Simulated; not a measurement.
**Geometry relaxation of CH5BOSSi**

CH5BOSSi, SMILES O=CSB[SiH3], computed with RKS PBE0-D4/def2-TZVP.

The geometry: PBE-D4/def2-SVP start. Figures and captions count atoms from 1; the log counts them from 0 in places.

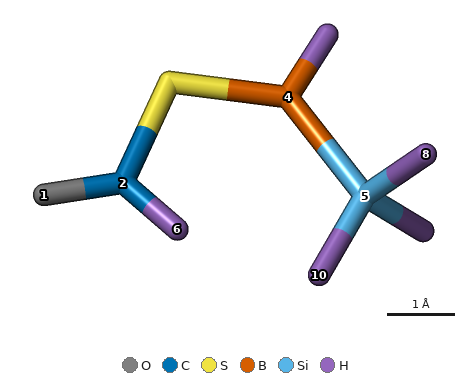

**Figure 1.** The structure as given in the input (stick view, seen at a tilt; atoms are numbered from 1 in the order of the input).

The input
```yaml
crystal:
  periodic: [false, false, false]
  atoms:
    - {symbol: O, position_ang: [-2.106908, 2.184314, 1.404542]}
    - {symbol: C, position_ang: [-1.376956, 1.368269, 0.914806]}
    - {symbol: S, position_ang: [-1.760122, -0.436018, 0.914070]}
    - {symbol: B, position_ang: [-0.378511, -1.180163, 0.073951]}
    - {symbol: Si, position_ang: [1.298786, -0.407327, -0.749285]}
    - {symbol: H, position_ang: [-0.396382, 1.591475, 0.409660]}
    - {symbol: H, position_ang: [-0.500093, -2.388596, -0.001086]}
    - {symbol: H, position_ang: [1.320649, -0.806701, -2.203339]}
    - {symbol: H, position_ang: [2.480905, -1.060192, -0.078044]}
    - {symbol: H, position_ang: [1.501632, 1.083738, -0.682376]}
basis:
  gaussian: {orbitals: def2-TZVP}
hamiltonian: {xc: pbe0, dispersion: d4}
relax: {f_tol: 0.005, max_steps: 150}
```

Command:
```bash
dft run in.yaml --threads 4 --pin off --events-out ev --progress --plain --max-ram 10444MiB
```

What the program printed
```
Functional definition: PBE0
  name "PBE0"
  cite "Adamo & Barone, J. Chem. Phys. 110, 6158 (1999) doi:10.1063/1.478522"
  cite "Perdew, Burke & Ernzerhof, Phys. Rev. Lett. 77, 3865 (1996) doi:10.1103/PhysRevLett.77.3865"
  parent pbe
  parameter a = 0.25
  parameter kappa = 0.804
  parameter beta = 0.06672455060314922
  exchange = (1 - a)*pbe_x(kappa = kappa, mu = beta*pi^2/3) + a*exact_x
  correlation = pbe_c(beta = beta)
1259 factors; their error is unknown
mean field evaluation 1: about -22540.9962 eV, gradient 4.4e1 eV
mean field evaluation 2: about -22531.5558 eV, gradient 8.4e1 eV
mean field evaluation 4: about -22544.7749 eV, gradient 4.7e0 eV
mean field evaluation 8: about -22544.8319 eV, gradient 3.0e-1 eV
mean field evaluation 16: about -22544.8920 eV, gradient 3.0e-4 eV
mean field -22544.89201009 eV, -828.5094998942 hartree, gradient 4.8e-5 eV, S^2 0.000000; 0 other end points of the search recorded, 0 dependent functions left out
the calculation of the forces begins
reference -22544.89204306 eV, -828.5095011059 hartree; 27, 27 occupied and 170, 170 virtual orbitals, 1259 factors
relax step   1: F+E_penalty+E_count = -22545.09336806 eV  Δ(F+E_penalty+E_count) = +0.000e0 eV  max|allowed force component| = 9.619e-1 eV/Å  Δτ_max = 0.0000 Å  (31 SCF iters, accepted)
these checks for a lower state are left out or cut short: starts, cluster_reference, orbital_swaps, neighbouring_geometries, increment
1259 factors; their error is unknown
mean field -22544.93420019 eV, -828.5110503518 hartree, gradient 2.6e-5 eV, S^2 0.000000; 0 other end points of the search recorded, 0 dependent functions left out
the calculation of the forces begins
reference -22544.93423307 eV, -828.5110515602 hartree; 27, 27 occupied and 170, 170 virtual orbitals, 1259 factors
relax step   2: F+E_penalty+E_count = -22545.13715375 eV  Δ(F+E_penalty+E_count) = -4.379e-2 eV  max|allowed force component| = 3.205e-1 eV/Å  Δτ_max = 0.0439 Å  (34 SCF iters, accepted)
these checks for a lower state are left out or cut short: starts, cluster_reference, orbital_swaps, neighbouring_geometries, increment
1259 factors; their error is unknown
mean field evaluation 32: about -22544.9384 eV, gradient 2.6e-5 eV
mean field -22544.93836172 eV, -828.5112032851 hartree, gradient 2.7e-5 eV, S^2 0.000000; 0 other end points of the search recorded, 0 dependent functions left out
the calculation of the forces begins
reference -22544.93839457 eV, -828.5112044922 hartree; 27, 27 occupied and 170, 170 virtual orbitals, 1259 factors
relax step   3: F+E_penalty+E_count = -22545.14145521 eV  Δ(F+E_penalty+E_count) = -4.301e-3 eV  max|allowed force component| = 2.775e-1 eV/Å  Δτ_max = 0.0168 Å  (33 SCF iters, accepted)
these checks for a lower state are left out or cut short: starts, cluster_reference, orbital_swaps, neighbouring_geometries, increment
1259 factors; their error is unknown
mean field -22544.93877794 eV, -828.5112185809 hartree, gradient 2.7e-5 eV, S^2 0.000000; 0 other end points of the search recorded, 0 dependent functions left out
the calculation of the forces begins
reference -22544.93881078 eV, -828.5112197879 hartree; 27, 27 occupied and 170, 170 virtual orbitals, 1259 factors
relax step   4: F+E_penalty+E_count = -22545.14195563 eV  Δ(F+E_penalty+E_count) = -5.004e-4 eV  max|allowed force component| = 2.209e-1 eV/Å  Δτ_max = 0.0271 Å  (33 SCF iters, accepted)
these checks for a lower state are left out or cut short: starts, cluster_reference, orbital_swaps, neighbouring_geometries, increment
1259 factors; their error is unknown
mean field -22544.93265397 eV, -828.5109935292 hartree, gradient 1.2e-5 eV, S^2 0.000000; 0 other end points of the search recorded, 0 dependent functions left out
the calculation of the forces begins
reference -22544.93268680 eV, -828.5109947356 hartree; 27, 27 occupied and 170, 170 virtual orbitals, 1259 factors
relax step   5: F+E_penalty+E_count = -22545.13582317 eV  Δ(F+E_penalty+E_count) = +6.132e-3 eV  max|allowed force component| = 5.141e-1 eV/Å  Δτ_max = 0.0834 Å  (34 SCF iters, rejected (line search))
these checks for a lower state are left out or cut short: starts, cluster_reference, orbital_swaps, neighbouring_geometries, increment
1259 factors; their error is unknown
mean field -22544.94021372 eV, -828.5112713450 hartree, gradient 9.8e-6 eV, S^2 0.000000; 0 other end points of the search recorded, 0 dependent functions left out
the calculation of the forces begins
reference -22544.94024658 eV, -828.5112725524 hartree; 27, 27 occupied and 170, 170 virtual orbitals, 1259 factors
relax step   6: F+E_penalty+E_count = -22545.14321262 eV  Δ(F+E_penalty+E_count) = -1.257e-3 eV  max|allowed force component| = 1.100e-1 eV/Å  Δτ_max = 0.0417 Å  (35 SCF iters, accepted)
these checks for a lower state are left out or cut short: starts, cluster_reference, orbital_swaps, neighbouring_geometries, increment
1259 factors; their error is unknown
mean field -22544.94072462 eV, -828.5112901200 hartree, gradient 1.0e-5 eV, S^2 0.000000; 0 other end points of the search recorded, 0 dependent functions left out
the calculation of the forces begins
reference -22544.94075745 eV, -828.5112913267 hartree; 27, 27 occupied and 170, 170 virtual orbitals, 1259 factors
relax step   7: F+E_penalty+E_count = -22545.14371381 eV  Δ(F+E_penalty+E_count) = -5.012e-4 eV  max|allowed force component| = 6.771e-2 eV/Å  Δτ_max = 0.0177 Å  (34 SCF iters, accepted)
these checks for a lower state are left out or cut short: starts, cluster_reference, orbital_swaps, neighbouring_geometries, increment
1259 factors; their error is unknown
mean field evaluation 64: about -22544.9409 eV, gradient 2.9e-1 eV
mean field -22544.94099518 eV, -828.5113000629 hartree, gradient 2.7e-5 eV, S^2 0.000000; 0 other end points of the search recorded, 0 dependent functions left out
the calculation of the forces begins
reference -22544.94102802 eV, -828.5113012699 hartree; 27, 27 occupied and 170, 170 virtual orbitals, 1259 factors
relax step   8: F+E_penalty+E_count = -22545.14412492 eV  Δ(F+E_penalty+E_count) = -4.111e-4 eV  max|allowed force component| = 1.734e-2 eV/Å  Δτ_max = 0.0100 Å  (35 SCF iters, accepted)
these checks for a lower state are left out or cut short: starts, cluster_reference, orbital_swaps, neighbouring_geometries, increment
1259 factors; their error is unknown
mean field -22544.94097747 eV, -828.5112994123 hartree, gradient 2.7e-5 eV, S^2 0.000000; 0 other end points of the search recorded, 0 dependent functions left out
the calculation of the forces begins
reference -22544.94101032 eV, -828.5113006194 hartree; 27, 27 occupied and 170, 170 virtual orbitals, 1259 factors
relax step   9: F+E_penalty+E_count = -22545.14416976 eV  Δ(F+E_penalty+E_count) = -4.484e-5 eV  max|allowed force component| = 3.523e-3 eV/Å  Δτ_max = 0.0050 Å  (34 SCF iters, accepted)
1259 factors; their error is unknown
mean field evaluation 96: about -22544.9410 eV, gradient 4.3e-5 eV
```

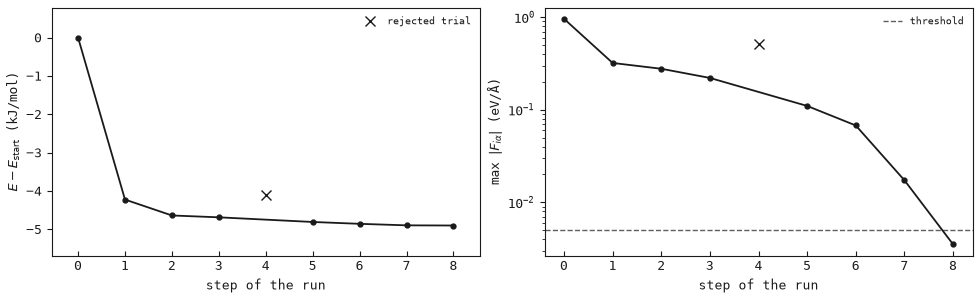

**Figure 2.** Progress of the relaxation, step by step (the first geometry is step 0 here and step 1 in the log).

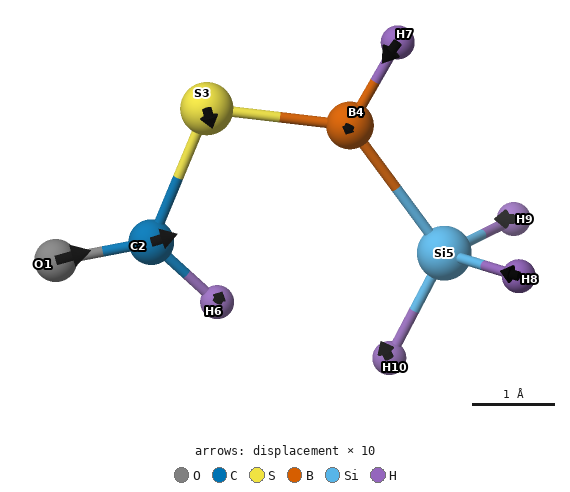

**Figure 3.** The starting structure with the displacements as black arrows, magnified 10 times (ball-and-stick view, seen at a tilt). The two geometries are laid on each other by the best rigid fit. The energy falls by 4.90 kJ/mol in 8 geometry steps. Largest force component: 0.96 eV/Å at the start, 0.0035 eV/Å at the end. The line search rejected the trial step at point 4 (counted from 0) and went back. O1 moves most after the best rigid fit: 0.046 Å. By element the largest moves are O 0.046 Å, C 0.034 Å, H 0.034 Å, S 0.027 Å, B 0.013 Å, Si 0.006 Å. Among the contacts that change: C2–S3 1.845 → 1.801 Å, C2–H6 1.125 → 1.104 Å, B4–H7 1.217 → 1.196 Å, Si5–H10 1.506 → 1.488 Å. (Atoms are counted from 1 in the order of the input.)

```
mean field -22544.94097747 eV, -828.5112994123 hartree, gradient 6.0e-5 eV, S^2 0.000000; 1 other end points of the search recorded, 0 dependent functions left out
the calculation of the forces begins
reference -22544.94101032 eV, -828.5113006194 hartree; 27, 27 occupied and 170, 170 virtual orbitals, 1259 factors
Total energy: -22545.14420260 eV, -828.5187677980 hartree
Atom 0 at    -2.080740     2.150490     1.388281 Å, force    -0.000892     0.000326     0.001479 eV/Å
Atom 1 at    -1.358592     1.342092     0.902136 Å, force     0.002811    -0.000199    -0.003523 eV/Å
Atom 2 at    -1.742325    -0.417940     0.905517 Å, force     0.000005     0.002007     0.000763 eV/Å
Atom 3 at    -0.376306    -1.167451     0.074172 Å, force    -0.000591    -0.000022    -0.000192 eV/Å
Atom 4 at     1.294751    -0.403464    -0.746836 Å, force    -0.000378     0.002647     0.000494 eV/Å
Atom 5 at    -0.399289     1.576419     0.408385 Å, force    -0.002169    -0.002296     0.001322 eV/Å
Atom 6 at    -0.500267    -2.355043     0.002874 Å, force     0.001510     0.000068    -0.001006 eV/Å
Atom 7 at     1.307425    -0.798485    -2.182293 Å, force    -0.000899    -0.001083     0.000137 eV/Å
Atom 8 at     2.456380    -1.048415    -0.075084 Å, force     0.000470    -0.000785     0.000483 eV/Å
Atom 9 at     1.481963     1.070598    -0.674253 Å, force     0.000133    -0.000662     0.000043 eV/Å
Dipole moment:     0.289919    -0.219646    -0.182983 e Å
```

Trajectory as extended XYZ (Å, eV, eV/Å), 9 frames, from step=1 to step=9
```
10
Properties=species:S:1:pos:R:3:forces:R:3 step=1 energy=-22545.09337
O    -2.1069    2.1843    1.4045    0.8298  -0.9619  -0.5607
C    -1.3770    1.3683    0.9148   -0.3075   0.2993   0.2032
S    -1.7601   -0.4360    0.9141    0.3512   0.5381  -0.1311
B    -0.3785   -1.1802    0.0740   -0.2002  -0.2070   0.0874
Si    1.2988   -0.4073   -0.7493    0.2432   0.0266  -0.1309
H    -0.3964    1.5915    0.4097   -0.5844  -0.0730   0.3068
H    -0.5001   -2.3886   -0.0011    0.0435   0.4614   0.0299
H     1.3206   -0.8067   -2.2033   -0.0302   0.0865   0.3163
H     2.4809   -1.0602   -0.0780   -0.2714   0.1394  -0.1246
H     1.5016    1.0837   -0.6824   -0.0739  -0.3094   0.0038
10
Properties=species:S:1:pos:R:3:forces:R:3 step=2 energy=-22545.13715
O    -2.0752    2.1612    1.3849    0.0636  -0.0277  -0.0308
C    -1.3565    1.3498    0.9024   -0.0099  -0.2916  -0.0459
S    -1.7540   -0.4322    0.9103    0.2497   0.3205  -0.0933
B    -0.3768   -1.1705    0.0749   -0.1443  -0.0954   0.0637
Si    1.2932   -0.4001   -0.7454    0.0382   0.0099  -0.0174
H    -0.3900    1.5685    0.4023   -0.1710  -0.0225   0.0963
H    -0.4968   -2.3641    0.0000    0.0269   0.1246   0.0005
H     1.3034   -0.7951   -2.1856    0.0057   0.0245   0.0783
H     2.4579   -1.0473   -0.0710   -0.0585   0.0392  -0.0419
H     1.4778    1.0788   -0.6698   -0.0005  -0.0814  -0.0096
10
Properties=species:S:1:pos:R:3:forces:R:3 step=3 energy=-22545.14146
O    -2.0790    2.1545    1.3899   -0.1373   0.1258  -0.0089
C    -1.3654    1.3488    0.8933    0.1921  -0.2775   0.1259
S    -1.7434   -0.4199    0.9060   -0.0158   0.0636  -0.0549
B    -0.3767   -1.1696    0.0737   -0.0202   0.0409   0.0162
Si    1.2934   -0.4040   -0.7465   -0.0025   0.0092  -0.0053
H    -0.3954    1.5710    0.4174   -0.0158   0.0520  -0.0812
H    -0.4957   -2.3573    0.0025   -0.0056  -0.0089   0.0114
H     1.3061   -0.7972   -2.1813   -0.0010  -0.0094  -0.0191
H     2.4562   -1.0466   -0.0767    0.0110  -0.0138   0.0107
H     1.4827    1.0691   -0.6754   -0.0049   0.0179   0.0051
10
Properties=species:S:1:pos:R:3:forces:R:3 step=4 energy=-22545.14196
O    -2.0833    2.1553    1.3771   -0.1069   0.0998  -0.0131
C    -1.3622    1.3463    0.8956    0.1447  -0.2209   0.1121
S    -1.7488   -0.4191    0.8971   -0.0099   0.0576  -0.0423
B    -0.3781   -1.1686    0.0723   -0.0014   0.0221   0.0317
Si    1.2911   -0.4026   -0.7496    0.0019   0.0072   0.0053
H    -0.3816    1.5660    0.4402   -0.0170   0.0454  -0.0742
H    -0.4911   -2.3575    0.0123   -0.0139  -0.0064  -0.0103
H     1.3040   -0.7975   -2.1841   -0.0028  -0.0087  -0.0174
H     2.4541   -1.0444   -0.0788    0.0094  -0.0099   0.0066
H     1.4791    1.0708   -0.6794   -0.0042   0.0137   0.0016
10
Properties=species:S:1:pos:R:3:forces:R:3 step=5 energy=-22545.13582 accepted=F
O    -2.0805    2.1490    1.3981   -0.1278   0.1734   0.2590
C    -1.3554    1.3432    0.9199    0.1013  -0.0849  -0.5141
S    -1.7320   -0.4122    0.9105   -0.1106  -0.1657   0.1525
B    -0.3758   -1.1691    0.0745    0.0687   0.1268  -0.0209
Si    1.2967   -0.4072   -0.7419   -0.0251   0.0070   0.0068
H    -0.4268    1.5814    0.3719    0.0866   0.0287   0.1281
H    -0.5025   -2.3514   -0.0088   -0.0360  -0.0877   0.0055
H     1.3112   -0.7962   -2.1746   -0.0064  -0.0303  -0.0768
H     2.4570   -1.0507   -0.0763    0.0552  -0.0460   0.0442
H     1.4911    1.0618   -0.6705   -0.0060   0.0787   0.0155
10
Properties=species:S:1:pos:R:3:forces:R:3 step=6 energy=-22545.14321
O    -2.0917    2.1423    1.3933    0.0718  -0.0142  -0.0345
C    -1.3597    1.3432    0.9035   -0.1100   0.0507   0.0481
S    -1.7383   -0.4154    0.9005    0.0217  -0.0043  -0.0035
B    -0.3712   -1.1672    0.0725   -0.0532  -0.0235   0.0175
Si    1.2998   -0.4055   -0.7500   -0.0043  -0.0149   0.0071
H    -0.4026    1.5895    0.4130    0.0188  -0.0066  -0.0054
H    -0.5129   -2.3543    0.0112    0.0527   0.0152  -0.0266
H     1.3108   -0.8011   -2.1847    0.0009  -0.0029  -0.0092
H     2.4605   -1.0508   -0.0782    0.0103  -0.0035   0.0019
H     1.4884    1.0681   -0.6782   -0.0087   0.0040   0.0046
10
Properties=species:S:1:pos:R:3:forces:R:3 step=7 energy=-22545.14371
O    -2.0855    2.1526    1.3908   -0.0148  -0.0331   0.0007
C    -1.3634    1.3442    0.9042    0.0677   0.0399  -0.0157
S    -1.7374   -0.4173    0.9116   -0.0471  -0.0003   0.0065
B    -0.3773   -1.1649    0.0710    0.0404  -0.0234   0.0116
Si    1.2977   -0.4089   -0.7476   -0.0066   0.0481  -0.0152
H    -0.4057    1.5824    0.4075   -0.0189  -0.0139   0.0034
H    -0.4999   -2.3525   -0.0008   -0.0165  -0.0035   0.0026
H     1.3117   -0.8010   -2.1840   -0.0015  -0.0038   0.0041
H     2.4613   -1.0517   -0.0769   -0.0122  -0.0068   0.0053
H     1.4817    1.0658   -0.6731    0.0095  -0.0032  -0.0033
10
Properties=species:S:1:pos:R:3:forces:R:3 step=8 energy=-22545.14412
O    -2.0840    2.1506    1.3868   -0.0002  -0.0062  -0.0032
C    -1.3597    1.3428    0.9027    0.0173   0.0047   0.0007
S    -1.7412   -0.4180    0.9057   -0.0060   0.0119   0.0003
B    -0.3757   -1.1669    0.0735   -0.0033  -0.0148   0.0051
Si    1.2956   -0.4048   -0.7479    0.0014   0.0130  -0.0017
H    -0.3982    1.5784    0.4129   -0.0138  -0.0067   0.0018
H    -0.5016   -2.3546    0.0040    0.0058   0.0047  -0.0045
H     1.3084   -0.7992   -2.1836   -0.0013  -0.0017   0.0020
H     2.4578   -1.0491   -0.0763   -0.0016  -0.0013   0.0004
H     1.4816    1.0696   -0.6748    0.0017  -0.0037  -0.0009
10
Properties=species:S:1:pos:R:3:forces:R:3 step=9 energy=-22545.14417
O    -2.0807    2.1505    1.3883   -0.0009   0.0003   0.0015
C    -1.3586    1.3421    0.9021    0.0028  -0.0002  -0.0035
S    -1.7423   -0.4179    0.9055    0.0000   0.0020   0.0008
B    -0.3763   -1.1675    0.0742   -0.0006   0.0000  -0.0002
Si    1.2948   -0.4035   -0.7468   -0.0004   0.0026   0.0005
H    -0.3993    1.5764    0.4084   -0.0022  -0.0023   0.0013
H    -0.5003   -2.3550    0.0029    0.0015   0.0001  -0.0010
H     1.3074   -0.7985   -2.1823   -0.0009  -0.0011   0.0001
H     2.4564   -1.0484   -0.0751    0.0005  -0.0008   0.0005
H     1.4820    1.0706   -0.6743    0.0001  -0.0007   0.0000
```

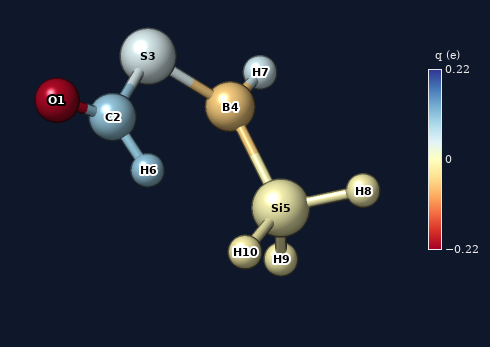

**Figure 4.** Mulliken charges, as the colour of each atom (ball-and-stick view, seen at a tilt; atoms are numbered from 1 in the order of the input). By element: O −0.21, C +0.10, S +0.04, B −0.06, Si −0.01 and H −0.02 to +0.11 e.

Summary

```json
{"quantity": "outcome", "value": "converged"}
{"quantity": "total energy", "value": "−22545.1442 eV"}
{"quantity": "mean-field energy", "value": "−22544.9410 eV"}
{"quantity": "dispersion energy", "value": "−0.2032 eV"}
{"quantity": "SCF solution under orbital rotations", "value": "stable"}
{"quantity": "largest force (length of the vector) at the end", "value": "0.005 eV/Å"}
{"quantity": "dipole moment", "value": "1.96 D"}
{"quantity": "hardware", "value": "4 threads of AMD EPYC, 149 GiB of memory available, shared host"}
{"quantity": "wall time", "value": "16 s (CPU time 57 s)"}
{"quantity": "peak memory", "value": "0.52 GiB"}
```
